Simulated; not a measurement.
# MoSeS: absorption of a single sheet

A sheet of MoSeS, a = 3.251 Å in the plane. Its cell was built from a single layer of MoS₂, with the S of the upper face replaced by Se. The response was computed with PBE and spin–orbit coupling, from independent transitions between the bands, on a mesh of 18 × 18 × 1 k-points, with Gaussian lines of 0.25 eV full width. The curve is for a free sheet in a vacuum, with light falling on it at a right angle.

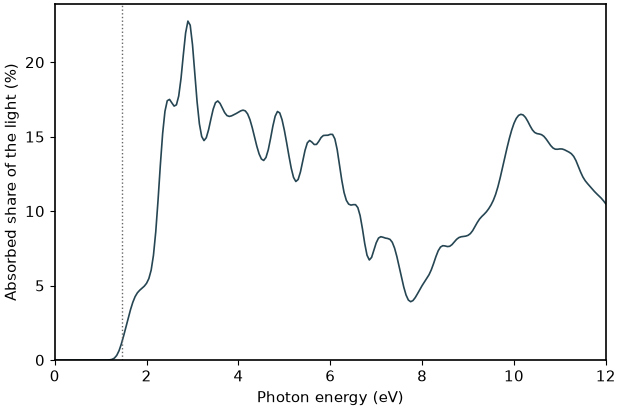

The dotted line marks the smallest vertical gap on the mesh, 1.47 eV. In the range drawn absorption is strongest at 2.9 eV, where the sheet takes up 22.8 % of the light. The first maximum lies at 2.5 eV with 17.5 %. At 2 eV it absorbs 5.2 %.

The attraction between electron and hole, which binds excitons especially strongly in sheets, is left out. Local fields are left out too. PBE as a rule gives too small a gap, which the missing attraction, strong in sheets, offsets in part. Whether the sheet is stable in this form isn't tested.

The run (SCF and optical response, PBE, spin-orbit, MoSeS, 3 atoms, k-mesh 9×9×1, cutoff 420 eV, dense mesh 18×18×1) took 10 min on 4 threads of Arm Neoverse V2, shared host.
